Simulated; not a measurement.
# Simulated XPS, UPS and emission spectra of V3Si, part 2 of 3

Wanted: projected DOS of V3Si, weighted into photoemission and X-ray emission spectra, at several levels of theory.

DFT, PBE, plane-wave PAW, default files, scalar-relativistic (the session's first sound run).

So far: The starting structure; The base run.

**2. The base run (continued)**

Share of each shell in the spectrum's area (%), by photon energy:

| shell | 21.2 eV | 100 eV | 1486.7 eV | 5950 eV | 8047.8 eV |
| --- | --- | --- | --- | --- | --- |
| V 4s | 1.1 | 0.8 | 18.0 | 44.4 | 48.2 |
| V 3d | 94.6 | 93.4 | 45.0 | 6.7 | 4.0 |
| Si 3s | 1.4 | 1.9 | 27.6 | 45.2 | 45.0 |
| Si 3p | 2.6 | 3.8 | 8.2 | 2.9 | 2.1 |

Cross sections used, in Mb an electron:

| shell | 21.2 eV | 100 eV | 1486.7 eV | 5950 eV | 8047.8 eV |
| --- | --- | --- | --- | --- | --- |
| V 4s | 0.075 | 0.024 | 2.5e-4 | 1.2e-5 | 5.5e-6 |
| V 3d | 2.0 | 0.54 | 1.4e-4 | 4.7e-7 | 1.3e-7 |
| Si 3s | 0.13 | 0.076 | 5.3e-4 | 1.6e-5 | 7.1e-6 |
| Si 3p | 0.15 | 0.070 | 8.8e-5 | 7.5e-7 | 2.4e-7 |

At this lattice the functional leaves a pressure of -3.6 GPa, which narrows the bands against the functional's own equilibrium. The starting moments died away, so the state found is non-magnetic. At the Fermi level the DOS is 17.38 states/eV a cell, and on the broadened curves V 3d holds 89 % of the total there.

**3. Antiparallel moments**

The spectrum can hang on the magnetic order, so an antiparallel start is tried.

Contents of input.yaml:

```yaml
crystal:
  lattice:
    - [4.732, 0.0, 0.0]
    - [0.0, 4.732, 0.0]
    - [0.0, 0.0, 4.732]
  atoms:
    - { symbol: V, position: [0.0, 0.5, 0.25], spin: 2.0 }
    - { symbol: V, position: [0.0, 0.5, 0.75], spin: -2.0 }
    - { symbol: V, position: [0.5, 0.25, 0.0], spin: 2.0 }
    - { symbol: V, position: [0.75, 0.0, 0.5], spin: -2.0 }
    - { symbol: V, position: [0.5, 0.75, 0.0], spin: 2.0 }
    - { symbol: V, position: [0.25, 0.0, 0.5], spin: -2.0 }
    - { symbol: Si, position: [0.5, 0.5, 0.5] }
    - { symbol: Si, position: [0.0, 0.0, 0.0] }
magnetization:
  spin_polarized: true
kpoints:
  mp_grid: { grid: [8, 8, 8] }
  band_path:
    path:
      - [[0.0, 0.0, 0.0], [0.0, 0.5, 0.0], [0.5, 0.5, 0.0], [0.0, 0.0, 0.0], [0.5, 0.5, 0.5], [0.0, 0.5, 0.0]]
      - [[0.5, 0.5, 0.5], [0.5, 0.5, 0.0]]
    npoints: 15
scf:
  occupations: { method: fermi_dirac, width: 0.05 }
  n_extra_bands: 20
hamiltonian:
  xc: pbe
  pseudopotentials: { kind: paw }
output:
  forces: true
  stress: true
  dos:
    projected: true
    de: 0.05
    e_range: [-30, 12]
    nscf_kmesh: { grid: [12, 12, 12] }
  fatbands: true
```

The run is started by

```sh
$ dft run input.yaml --threads 4 --pin off --max-ram 8192MiB --backend cpu --events-out ev --progress --plain --runs-dir out
```

Numbers of over 12 decimals in the logs are rounded to 6 here.

What it wrote:

```text
[...]
Crystal: 8 atoms, lattice volume = 105.958 Å³
Basis set: ecut = 420 eV, 2103 PW (Γ), exchange–correlation on 64×64×64 points (8 copies of the dense FFT grid, shifted against one another)
Bands: 63, of which v1, the nominal top of the filled ones, is band 43 counted from 1 (42 counted from 0)
Symmetry: 4 space group operations
[...]
k-points: 125 of 512 (time reversal used)
[...]
Starting moments: Σ|m| = 12 μB on 6 of 8 sites
Starting magnetic order: altermagnet, d-wave, planar spin-momentum locking; spin-degenerate planes through Γ normal to [1 -1 0], [1 1 0] of the run's lattice
[...]
SCF iter   1: F=—  HF=-18754.675884 eV  |F-HF|=—  |Δ(HF+E_count)|=         —  Δρ=1.21e-1 (↑1.21e-1 ↓1.21e-1)  dr2=6.94e0  dr2_m=1.24e1  M=-0.000 μB ∫|m|=1.659 μB  β_m=0.30  ethr=3.10e-3  ⟨swp⟩=5.0  Hψ=50950  notcnv=0  defer=123
[...]
SCF iter  13: F=-18749.840258 eV  HF=-18749.840258 eV  |F-HF|=1.01e-8  |Δ(HF+E_count)|=  8.22e-10  Δρ=1.26e-6 (↑1.26e-6 ↓1.19e-6)  dr2=1.09e-8  dr2_m=2.43e-11  M=0.000 μB ∫|m|=0.000 μB  ethr=9.21e-12  ⟨swp⟩=7.2  Hψ=59739  notcnv=0
SCF 1 converged in 13 iterations: F = -18749.840258 eV  dr2 = 1.09e-8
[...]
NSCF: frozen V_eff on 92 k-points
[...]
SCF converged after 13 iterations
Magnetization: 0.0000 μB (43.0000 up, 43.0000 down)
Absolute magnetization: 0.0000 μB (∫|ρ↑−ρ↓|, with the PAW one-centre terms)
[...]
Per-site moments (μB) at R_I (Å): [(5.662644188898368e-6, 0.975975), (2.3564746132644062e-7, 0.975975), (5.515748101044166e-6, 0.975975), (3.6565177168789236e-7, 0.975975), (5.515748100964958e-6, 0.975975), (3.656517717055501e-7, 0.975975), (-7.735726448021039e-8, 1.091173), (-7.519526737929571e-8, 1.091173)]
Free energy (F): -18749.840258 eV
[...]
Internal energy: -18749.726257 eV  (E = F + TS)
E sigma→0 (E₀):  -18749.783258 eV
Entropy (-TS):   -0.114001 eV (-14.250 meV/atom)
Fermi energy:    15.445918 eV
[...]
--- Forces (eV/Å), atoms counted from 1 ---
  atom   1  V      0.00000000     0.00000000     0.00001711
  atom   2  V      0.00000000     0.00000000    -0.00001683
  atom   3  V      0.00000000    -0.00000705    -0.00000003
  atom   4  V      0.00001002     0.00000000    -0.00000002
  atom   5  V      0.00000000     0.00000705    -0.00000003
  atom   6  V     -0.00001002     0.00000000    -0.00000002
  atom   7  Si     0.00000000     0.00000000     0.00000004
  atom   8  Si     0.00000000     0.00000000     0.00000004
  max |Σ_I F_I| component: 2.53e-7 eV/Å
--- Stress (GPa, compression-positive) ---
       -3.630869       0.000000       0.000000
        0.000000      -3.630758       0.000000
        0.000000       0.000000      -3.630821
  P = ⅓ Tr σ = -3.6308 GPa (-36.308 kbar)
--- Band table (eV; the first three rows and the last of 250) ---
  k-point 0 ↑: bands = [... 39 lower, 14.8673, 14.8673, 14.8673, 15.4268, 15.4268, 17.4046, 17.4046, 17.4046, ... 16 higher]
  k-point 1 ↑: bands = [... 39 lower, 14.8683, 14.8890, 14.8890, 15.4462, 15.4697, 17.2330, 17.3540, 17.3540, ... 16 higher]
  k-point 2 ↑: bands = [... 39 lower, 14.8645, 14.8874, 14.8874, 15.4472, 15.5111, 16.7179, 17.2549, 17.2549, ... 16 higher]
  k-point 124 ↓: bands = [... 39 lower, 15.4092, 15.4092, 15.4092, 15.4889, 15.4889, 15.4889, 15.4889, 15.4890, ... 16 higher]
```

Run time: 3.4 min. Hardware: 4 threads of Intel Xeon at 2.60GHz (Ice Lake), shared host; peak memory 2.1 GiB; 13 min of CPU time.

Numbers from this step:

- symmetry operations: 4

Electronic bands along the path, in eV, zero at the Fermi level; # counts the bands kept:

| point | up #17 | up #18 | up #19 | up #20 | down #17 | down #18 | down #19 | down #20 |
| --- | --- | --- | --- | --- | --- | --- | --- | --- |
| Γ | -0.58 | -0.58 | -0.02 | -0.02 | -0.58 | -0.58 | -0.02 | -0.02 |
| X | -0.66 | -0.66 | -0.45 | -0.45 | -0.66 | -0.66 | -0.45 | -0.45 |
| M | -0.02 | 0.37 | 0.37 | 0.43 | -0.02 | 0.37 | 0.37 | 0.43 |
| Γ | -0.58 | -0.58 | -0.02 | -0.02 | -0.58 | -0.58 | -0.02 | -0.02 |
| R | -0.04 | -0.04 | 0.04 | 0.04 | -0.04 | -0.04 | 0.04 | 0.04 |
| X | -0.66 | -0.66 | -0.45 | -0.45 | -0.66 | -0.66 | -0.45 | -0.45 |
| jump to R | -0.04 | -0.04 | 0.04 | 0.04 | -0.04 | -0.04 | 0.04 | 0.04 |
| M | -0.02 | 0.37 | 0.37 | 0.43 | -0.02 | 0.37 | 0.37 | 0.43 |

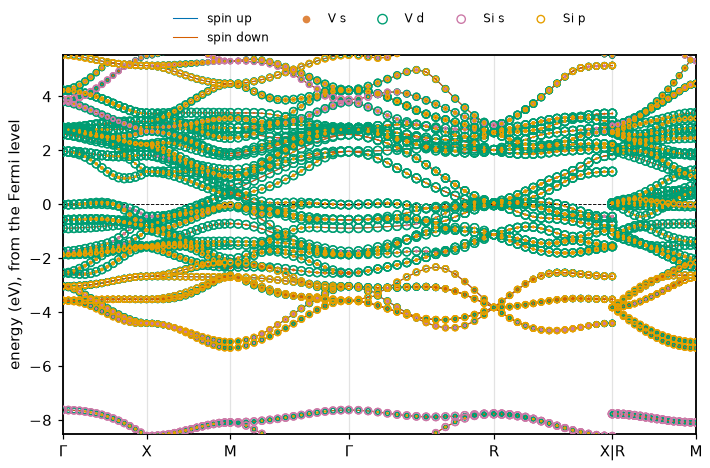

Electronic bands along the path; the two colours are the two spins; dots are coloured as in the legend, and their area grows with the weight.

The DOS has structure finer than the step of the table below, so its rows give means over 1 eV, whole bins alone (the curve runs from -11.3 to 4.67 eV). Peaks (eV: height): total 0.0: 17.6, 2.3: 18.5, 2.8: 19.5, 3.0: 16.0; V 3d 0.0: 15.5, 2.3: 17.2, 2.8: 18.5, 3.0: 14.5; Si 3p -4.6: 2.93, -3.5: 3.52, -2.7: 3.85, -1.7: 1.02; V 4s -8.1: 0.932, -4.6: 1.64, -3.5: 0.923, -1.7: 0.900; Si 3s -7.9: 4.01.

* holds the states left over by the projection beside any projected weight of its own. The DOS by E, zero at the Fermi level; means over each step; values in states/eV/cell:

| E (eV) | total | V 3d | Si 3p | V 4s | Si 3s | V 4p* |
| --- | --- | --- | --- | --- | --- | --- |
| -10 | 0.116 | 0.00129 | 0.00108 | 0.0716 | 0.0412 | 7.7e-4 |
| -9 | 1.05 | 0.0535 | 0.0249 | 0.478 | 0.476 | 0.0186 |
| -8 | 2.83 | 0.453 | 0.0346 | 0.488 | 1.79 | 0.0631 |
| -7 | 0 | 0 | 0 | 0 | 0 | 0 |
| -6 | 0 | 0 | 0 | 0 | 0 | 0 |
| -5 | 2.36 | 0.530 | 1.07 | 0.635 | 0.0763 | 0.0505 |
| -4 | 3.06 | 1.06 | 1.34 | 0.526 | 0.0711 | 0.0637 |
| -3 | 5.79 | 2.88 | 2.40 | 0.383 | 0.00764 | 0.117 |
| -2 | 7.34 | 5.77 | 0.817 | 0.463 | 0.0257 | 0.263 |
| -1 | 8.60 | 7.66 | 0.360 | 0.266 | 0.0282 | 0.290 |
| 0 | 9.70 | 8.48 | 0.392 | 0.301 | 0.0457 | 0.484 |
| 1 | 5.38 | 4.93 | 0.167 | 0.0709 | 0.0148 | 0.197 |
| 2 | 12.2 | 11.3 | 0.327 | 0.230 | 0.0410 | 0.323 |
| 3 | 11.9 | 10.7 | 0.402 | 0.286 | 0.234 | 0.271 |
| 4 | 3.15 | 2.08 | 0.559 | 0.153 | 0.212 | 0.151 |

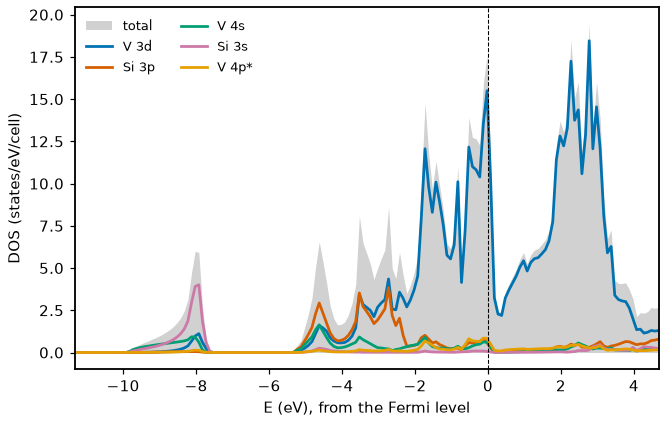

DOS, plotted against E.

Side by side:

| quantity | this run | base run | difference |
| --- | --- | --- | --- |
| DOS at the Fermi level (states/eV/cell) | 17.378 | 17.378 | -1.0e-4 |

The starting moments have collapsed: the run ends non-magnetic.

**4. With PBEsol**

This step: DFT, PBEsol, plane-wave PAW, default files, scalar-relativistic.

The run is repeated with PBEsol on the same cell, to see how much the levels hang on the functional.

input.yaml, the sections that differ from step 3:

```yaml
crystal:
  lattice:
    - [4.732, 0.0, 0.0]
    - [0.0, 4.732, 0.0]
    - [0.0, 0.0, 4.732]
  atoms:
    - { symbol: V, position: [0.0, 0.5, 0.25], spin: 2.0 }
    - { symbol: V, position: [0.0, 0.5, 0.75], spin: 2.0 }
    - { symbol: V, position: [0.5, 0.25, 0.0], spin: 2.0 }
    - { symbol: V, position: [0.75, 0.0, 0.5], spin: 2.0 }
    - { symbol: V, position: [0.5, 0.75, 0.0], spin: 2.0 }
    - { symbol: V, position: [0.25, 0.0, 0.5], spin: 2.0 }
    - { symbol: Si, position: [0.5, 0.5, 0.5] }
    - { symbol: Si, position: [0.0, 0.0, 0.0] }
hamiltonian:
  xc: pbesol
  pseudopotentials: { kind: paw }
# magnetization, kpoints, scf, output: as in step 3
```

What it wrote:

```text
[...]
Crystal: 8 atoms, lattice volume = 105.958 Å³
Basis set: ecut = 420 eV, 2103 PW (Γ), exchange–correlation on 64×64×64 points (8 copies of the dense FFT grid, shifted against one another)
Bands: 63, of which v1, the nominal top of the filled ones, is band 43 counted from 1 (42 counted from 0)
Symmetry: 48 space group operations
[...]
k-points: 35 of 512
[...]
Starting moments: Σ|m| = 12 μB on 6 of 8 sites
[...]
SCF iter   1: F=—  HF=-18563.657974 eV  |F-HF|=—  |Δ(HF+E_count)|=         —  Δρ=1.49e-1 (↑1.49e-1 ↓7.81e-2)  dr2=7.55e0  dr2_m=1.19e1  M=1.655 μB ∫|m|=1.940 μB  β_m=0.30  ethr=3.10e-3  ⟨swp⟩=5.9  Hψ=15054  notcnv=0  defer=1
[...]
SCF iter  11: F=-18558.711903 eV  HF=-18558.711903 eV  |F-HF|=9.53e-10  |Δ(HF+E_count)|=  5.68e-10  Δρ=7.55e-7 (↑4.06e-7 ↓7.55e-7)  dr2=8.91e-10  dr2_m=6.62e-11  M=-0.000 μB ∫|m|=0.000 μB  ethr=2.75e-11  ⟨swp⟩=6.8  Hψ=17905  notcnv=0
SCF 1 converged in 11 iterations: F = -18558.711903 eV  dr2 = 8.91e-10
[...]
SCF converged after 11 iterations
Magnetization: -0.0002 μB (42.9999 up, 43.0001 down)
Absolute magnetization: 0.0002 μB (∫|ρ↑−ρ↓|, with the PAW one-centre terms)
[...]
Per-site moments (μB) at R_I (Å): [(-2.2712294836096942e-5, 0.975975), (-2.2712294836070087e-5, 0.975975), (-2.2712294836181896e-5, 0.975975), (-2.2712294836020377e-5, 0.975975), (-2.2712294836187927e-5, 0.975975), (-2.2712294835969382e-5, 0.975975), (2.5110053271110135e-7, 1.091173), (2.511005329625371e-7, 1.091173)]
Free energy (F): -18558.711903 eV
[...]
Internal energy: -18558.598100 eV  (E = F + TS)
E sigma→0 (E₀):  -18558.655001 eV
Entropy (-TS):   -0.113803 eV (-14.225 meV/atom)
Fermi energy:    15.316642 eV
[...]
--- Stress (GPa, compression-positive) ---
       -9.845436      -0.000000       0.000000
        0.000000      -9.845436       0.000000
        0.000000       0.000000      -9.845436
  P = ⅓ Tr σ = -9.8454 GPa (-98.454 kbar)
--- Band table (eV; the first three rows and the last of 70) ---
  k-point 0 ↑: bands = [... 39 lower, 14.7420, 14.7420, 14.7420, 15.2985, 15.2985, 17.2752, 17.2752, 17.2752, ... 16 higher]
  k-point 1 ↑: bands = [... 39 lower, 14.7430, 14.7637, 14.7637, 15.3176, 15.3415, 17.1028, 17.2245, 17.2245, ... 16 higher]
  k-point 2 ↑: bands = [... 39 lower, 14.7390, 14.7610, 14.7610, 15.3179, 15.3833, 16.5869, 17.1257, 17.1257, ... 16 higher]
  k-point 34 ↓: bands = [... 39 lower, 15.2701, 15.2701, 15.2701, 15.3669, 15.3669, 15.3669, 15.3669, 15.3669, ... 16 higher]
```

The job ended after 27 s (4 threads; peak memory 0.88 GiB; 96 s of CPU time).

This step gave:

```yaml
free_energy: -18558.7119 eV
energy_at_zero_smearing: -18558.6550 eV
smearing_term_ts: 0.1138 eV
fermi_energy: 15.32 eV
symmetry_operations: 48
pressure: -9.845 GPa
share_of_occupied_states_in_no_projected_shell: 0.0234 of the occupied states in the window
dos_at_the_fermi_level: 17.31 states/eV/cell
```

Electronic bands along the path, in eV, zero at the Fermi level; # counts the bands kept:

| point | up #17 | up #18 | up #19 | up #20 | down #17 | down #18 | down #19 | down #20 |
| --- | --- | --- | --- | --- | --- | --- | --- | --- |
| Γ | -0.57 | -0.57 | -0.02 | -0.02 | -0.57 | -0.57 | -0.02 | -0.02 |
| X | -0.66 | -0.66 | -0.45 | -0.45 | -0.66 | -0.66 | -0.45 | -0.45 |
| M | -0.02 | 0.37 | 0.37 | 0.43 | -0.02 | 0.37 | 0.37 | 0.43 |
| Γ | -0.57 | -0.57 | -0.02 | -0.02 | -0.57 | -0.57 | -0.02 | -0.02 |
| R | -0.04 | -0.04 | 0.05 | 0.05 | -0.04 | -0.04 | 0.05 | 0.05 |
| X | -0.66 | -0.66 | -0.45 | -0.45 | -0.66 | -0.66 | -0.45 | -0.45 |
| jump to R | -0.04 | -0.04 | 0.05 | 0.05 | -0.04 | -0.04 | 0.05 | 0.05 |
| M | -0.02 | 0.37 | 0.37 | 0.43 | -0.02 | 0.37 | 0.37 | 0.43 |

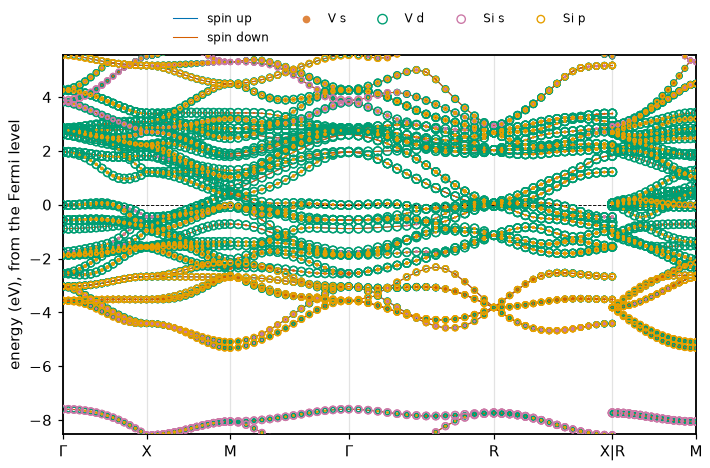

Electronic bands along the path; the two colours are the two spins; dots are coloured as in the legend, and their area grows with the weight.

The DOS has structure finer than the step of the table below, so its rows give means over 1 eV, whole bins alone (the curve runs from -11.3 to 4.67 eV). Peaks (eV: height): total 0.0: 17.5, 2.3: 18.3, 2.8: 19.5, 3.0: 16.1; V 3d 0.0: 15.5, 2.3: 17.0, 2.8: 18.5, 3.0: 14.7; Si 3p -4.6: 2.93, -3.5: 3.48, -2.7: 3.71, -1.7: 1.02; V 4s -8.0: 0.985, -4.6: 1.66, -3.5: 0.932, -1.7: 0.889; Si 3s -7.9: 4.14.

* holds the states left over by the projection beside any projected weight of its own. Table of DOS by E, zero at the Fermi level; means over each step; values in states/eV/cell:

| E (eV) | total | V 3d | Si 3p | V 4s | Si 3s | V 4p* |
| --- | --- | --- | --- | --- | --- | --- |
| -10 | 0.105 | 0.00112 | 9.3e-4 | 0.0651 | 0.0368 | 6.7e-4 |
| -9 | 1.01 | 0.0494 | 0.0241 | 0.469 | 0.451 | 0.0178 |
| -8 | 2.88 | 0.460 | 0.0361 | 0.508 | 1.81 | 0.0650 |
| -7 | 0 | 0 | 0 | 0 | 0 | 0 |
| -6 | 0 | 0 | 0 | 0 | 0 | 0 |
| -5 | 2.34 | 0.528 | 1.05 | 0.633 | 0.0764 | 0.0505 |
| -4 | 3.05 | 1.06 | 1.32 | 0.530 | 0.0722 | 0.0640 |
| -3 | 5.80 | 2.90 | 2.38 | 0.391 | 0.00780 | 0.119 |
| -2 | 7.37 | 5.78 | 0.834 | 0.464 | 0.0262 | 0.265 |
| -1 | 8.56 | 7.61 | 0.362 | 0.266 | 0.0284 | 0.291 |
| 0 | 9.72 | 8.49 | 0.394 | 0.301 | 0.0459 | 0.491 |
| 1 | 5.36 | 4.91 | 0.168 | 0.0718 | 0.0149 | 0.199 |
| 2 | 12.1 | 11.2 | 0.323 | 0.230 | 0.0408 | 0.328 |
| 3 | 12.0 | 10.8 | 0.398 | 0.287 | 0.234 | 0.273 |
| 4 | 3.18 | 2.11 | 0.550 | 0.157 | 0.214 | 0.152 |

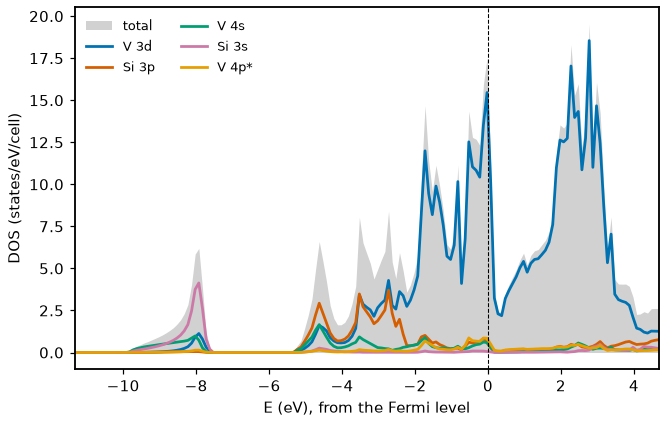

DOS against E.

Side by side:

| quantity | this run | base run | difference |
| --- | --- | --- | --- |
| DOS at the Fermi level (states/eV/cell) | 17.305 | 17.378 | -0.0734 |

No moment survives the cycle: this start ends non-magnetic.

[end of part 2 of 3]

[Logs are printed without paths, hosts, clocks, repeated set-up lines and the standing remarks that a program may print on its own settings, such as how far it seeks lower states.]

[Hosts, paths, dates, database ids (printed as entryN), source tags and the programs' standing remarks are cut or masked in the printed files.]

[Maps of the electrostatic potential energy from the program leave out the sawtooth potential of an applied field or a dipole correction, so their vacuum need not be flat; work functions include it.]

[Peak lists hold at most the 14 tallest peaks of each spectrum; further lines can be left out.]
